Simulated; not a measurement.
**Single-point calculation, with input and output: Na3BrO**

System: Na3BrO (5 atoms in the cell).
Method: DFT r2SCAN, scalar-relativistic, plane waves, PAW, no spin polarisation.

The structure derives from a Materials Project entry. Figures and captions count atoms from 1; the log counts them from 0 in places.

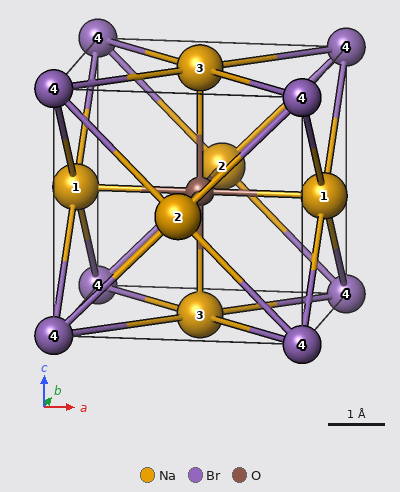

**Figure 1.** The input geometry (ball-and-stick view of the cell of the calculation, seen slightly off an axis; atoms are numbered from 1 in the order of the input).

Input file
```yaml
crystal:
  lattice:
    - [4.53313, 0.0, 0.0]
    - [0.0, 4.53313, 0.0]
    - [0.0, 0.0, 4.53313]
  atoms:
    - { symbol: Na, position: [0.0, 0.5, 0.5] }
    - { symbol: Na, position: [0.5, 0.0, 0.5] }
    - { symbol: Na, position: [0.5, 0.5, 0.0] }
    - { symbol: Br, position: [0.0, 0.0, 0.0] }
    - { symbol: O, position: [0.5, 0.5, 0.5] }
basis:
  ecutwfc: 500
  fft_grid_basis: typed
kpoints:
  mp_grid: { grid: [6, 6, 6] }
hamiltonian:
  xc: r2scan
scf:
  occupations: { method: gaussian, width: 0.05 }
  n_extra_bands: 6
output:
  forces: true
  stress: false
  eigenvalues: true
  bader: false
  write_density: false
  volumetric_format: npy
  band_densities:
    - { e_range: [-1.91, -1.3] }
    - { e_range: [1.3, 1.91] }
    - { e_range: [-2.06, -1.28] }
    - { e_range: [-5.09, -4.07] }
    - { e_range: [-16.9, -16.42] }
    - { e_range: [-24.46, -24.06] }
  dos:
    e_range: [-30, 8]
    de: 0.02
    method: { smearing: { sigma: 0.03, scheme: gaussian } }
    projected: { site_lists: { Br: [Br], Na: [Na], O: [O] } }
checkpoint:
  read: start.run
  write: ck
  compress: false
  write_wavefunctions: false
  write_every: 100000
```

Launched with:
```bash
dft run input.yaml --threads 2 --pin off --max-ram 4096MiB --backend cpu --events-out ev --progress --plain --runs-dir out
```

Log
```
scf.n_extra_bands = 6 over 20 filled bands (N_el = 40.0): the run solves 26 bands
Engine: dft, aarch64-unknown-linux-gnu
Pseudopotentials: kind: paw
Pseudopotential: Na, paw, valence charge 9, recommended cutoff 500 eV (meta_gga), Na.paw
Pseudopotential: Br, paw, valence charge 7, recommended cutoff 500 eV (meta_gga), Br.paw
Pseudopotential: O, paw, valence charge 6, recommended cutoff 500 eV (meta_gga), O.paw
Functional definition: r2SCAN
  parameter k0 = 0.174
  parameter k1 = 0.065
  parameter a1 = 4.9479
  exchange = r2scan_x(k0 = k0, k1 = k1, a1 = a1)
  correlation = r2scan_c
Crystal: 5 atoms, lattice volume = 93.153 Å³
Basis set: ecut = 500 eV, 2373 PW (Γ), exchange–correlation on 144×144×144 points (64 copies of the dense FFT grid, shifted against one another)
Bands: 26, of which v1, the nominal top of the filled ones, is band 20 counted from 1 (19 counted from 0)
Symmetry: 48 space group operations
Space group: Pm-3m (ITA 221), of the structure as read, at distance tolerance 4.5e-5 Å
k-points: 20 of 216
Non-local potential: Na, projectors of the file, l = 0: 3, l = 1: 2, l = 2: 1
Non-local potential: Br, projectors of the file, l = 0: 2, l = 1: 2, l = 2: 2
Non-local potential: O, projectors of the file, l = 0: 2, l = 1: 2, l = 2: 1
PAW form: soft (Blöchl's): semilocal exchange-correlation on the pseudo side does not see the compensation charge
PAW frozen core: Na, regenerated for the run's functional (the file was generated under x = pbe(κ = 0.804, μ = 0.2195149727645171), c = pbe(β = 0.06672455060314922))
PAW frozen core: Br, regenerated for the run's functional (the file was generated under x = pbe(κ = 0.804, μ = 0.2195149727645171), c = pbe(β = 0.06672455060314922))
PAW frozen core: O, regenerated for the run's functional (the file was generated under x = pbe(κ = 0.804, μ = 0.2195149727645171), c = pbe(β = 0.06672455060314922))
PAW one-centre angular grid: Na, 302 points (default); XC on 339 of its mesh's 2595 points in the sphere
PAW one-centre angular grid: Br, 302 points (default); XC on 160 Gauss nodes
PAW one-centre angular grid: O, 302 points (default); XC on 160 Gauss nodes
Initial density: read from a saved state, or passed on in memory by an earlier SCF of this step, an earlier step, the calling program or the single point that the run made first
Stability of the state it starts from, as read at its close in the unpolarized treatment: not read negative (Ritz values of 1 − χ₀K, real part plus size of imaginary part, from 0.97 to 1.3, by its mixing steps under the symmetry group of the SCF that read it)
Initial wavefunctions: pseudopotential atomic-orbital guess
Functional: x = r2scan, c = r2scan; τ floored in thin density (d = 2e-4 eV/Å³)
iter 1 solved again at ethr=9.51e-9 eV; its pass at ethr=3.10e-3 eV (dr2=3.80e-6 eV) is discarded
SCF iter   1: F=—  HF=-7832.478389 eV  |F-HF|=—  |Δ(HF+E_count)|=         —  Δρ=3.69e-6  dr2=1.04e-8  dr2_τ=1.16e-9  ethr=9.51e-9  ⟨swp⟩=4.5  Hψ=4045  notcnv=0
preconditioner: auto → Resta (q_TF=auto, 2.370 Å⁻¹)  ε∞=2.6  [insulator: Δε(μ)=2.618 eV  Ē_g=12.284 eV  σ=0.050 eV  W_gap=1.00  n_scr=18 (ndim 8)  ℏωp=15.4 eV  f_vac=0.036  D(μ)=0.00/eV (n_scr^D=0)  ε∞_Penn≈2.6]
SCF iter   2: F=-7832.478389 eV  HF=-7832.478389 eV  |F-HF|=6.49e-9  |Δ(HF+E_count)|=   6.95e-9  Δρ=2.30e-6  dr2=4.03e-9  dr2_τ=3.05e-10  ethr=2.61e-11  ⟨swp⟩=6.6  Hψ=2052  notcnv=0
SCF 1 converged in 2 iterations: F = -7832.478389 eV  dr2 = 4.03e-9
  greatest PAW one-centre occupation: 1.000 electrons in one spin orbital (limit 2), on the Na atom at site 2 (counted from 0), in its partial waves of l = 0
SCF converged after 2 iterations
Free energy (F): -7832.478389 eV
Harris-Foulkes:  -7832.478389 eV  (|F-HF|=6.49e-9)
Internal energy: -7832.478389 eV  (E = F + TS)
E sigma→0 (E₀):  -7832.478389 eV
Fermi energy:    4.758835 eV
--- Per-component energies (eV) ---
  E_band       = -673.919236
  E_kinetic    = 675.034874
  E_local      = -4491.180321  (includes V_loc(G=0)·N_el)
  E_nonlocal   = 465.595973
  E_hartree    = 1621.954877
  E_xc         = -437.135778
  E_vxc        = -390.031301  (∫ρ·V_xc dr)
  E_paw        = -3232.655789  (= ΣΔE_a)
  E_vpaw       = -205.041974  (= ΣTr[D̂ρ^β])
  E_aug_tail   = 0.000977  (compensation charges beyond the density's cutoff)
  E_vtau       = 27.793459  (kinetic-family band-sum trace: ∫τ·v_τ [+ j·A + Jᵃ·Aᵃ] dr)
  E_ewald      = -2433.824266
  E_core_change = -0.268936  (= ΣΔE_core)
  E_smearing   = -0.000000  (= −TS)
  E_closure    = -0.000000  (closes the sum)
  Σ components = -7832.478389   (vs F -7832.478389, Δ=0.00e0)
--- Forces (eV/Å), atoms counted from 1 ---
  atom   1  Na     0.00000000     0.00000000     0.00000000
  atom   2  Na     0.00000000    -0.00000000     0.00000000
  atom   3  Na     0.00000000    -0.00000000    -0.00000000
  atom   4  Br    -0.00000000     0.00000000    -0.00000000
  atom   5  O      0.00000000     0.00000000    -0.00000000
  max |Σ_I F_I| component: 1.25e-28 eV/Å
--- Band table (eV; the first three rows and the last of 20) ---
  k-point 0: bands = ["-49.1205", "-49.1060", "-49.1060", "-19.6413", "-19.6413", "-19.6413", "-19.6098", "-19.6098", "-19.6098", "-19.3747", "-19.3747", "-19.3747", "-12.1150", "-11.7663", "0.4879", "0.4879", "0.4879", "3.4491", "3.4491", "3.4491", "6.0675", "8.8512", "8.8512", "13.1114", "13.1114", "13.1114"]
  k-point 1: bands = ["-49.1196", "-49.1069", "-49.1060", "-19.6402", "-19.6385", "-19.6385", "-19.6111", "-19.6111", "-19.6104", "-19.3846", "-19.3761", "-19.3761", "-12.0729", "-11.7695", "0.2657", "0.5143", "0.5143", "3.2199", "3.4108", "3.4108", "6.6019", "8.9799", "9.2773", "12.6505", "12.6505", "13.2784"]
  k-point 2: bands = ["-49.1174", "-49.1090", "-49.1060", "-19.6376", "-19.6315", "-19.6315", "-19.6150", "-19.6150", "-19.6114", "-19.4048", "-19.3787", "-19.3787", "-11.9718", "-11.7926", "-0.1249", "0.5696", "0.5696", "2.8736", "3.3311", "3.3311", "7.6348", "9.2766", "10.0202", "12.0864", "12.0864", "13.5425"]
  k-point 19: bands = ["-49.1107", "-49.1107", "-49.1107", "-19.6671", "-19.6671", "-19.6671", "-19.5789", "-19.5766", "-19.5766", "-19.5766", "-19.3294", "-19.3294", "-11.7669", "-11.6879", "-0.0107", "-0.0107", "-0.0107", "2.7902", "2.7902", "2.7902", "10.0757", "10.0757", "10.0757", "12.0930", "12.0930", "12.0930"]
--- Band densities, each state counted as filled ---
  window                                       electrons  max residual (eV)  cut levels
  e_range: [-1.91, -1.3]                        5.944444             2.3e-6           0
  e_range: [1.3, 1.91]                          0.064815             1.1e-4           0
  e_range: [-2.06, -1.28]                       6.000000             2.3e-6           0
  e_range: [-5.09, -4.07]                       6.000000             1.4e-6           0
  e_range: [-16.9, -16.42]                      4.000000             1.5e-6           0
  e_range: [-24.46, -24.06]                    18.000000             1.3e-6           0
```

Summary

- outcome: converged
- space group (tolerance 0.01 Å): Pm-3m (221)
- electrons treated: 40
- free energy: −7832.4784 eV
- Fermi energy: 4.759 eV
- gap on the k-point mesh: 2.62 eV
- largest force (length of the vector): under 0.001 eV/Å
- hardware: 2 threads of Arm Neoverse V2, 24 GiB of memory available, shared host
- wall time: 2.6 s (CPU time 4.9 s)
- peak memory: 0.55 GiB
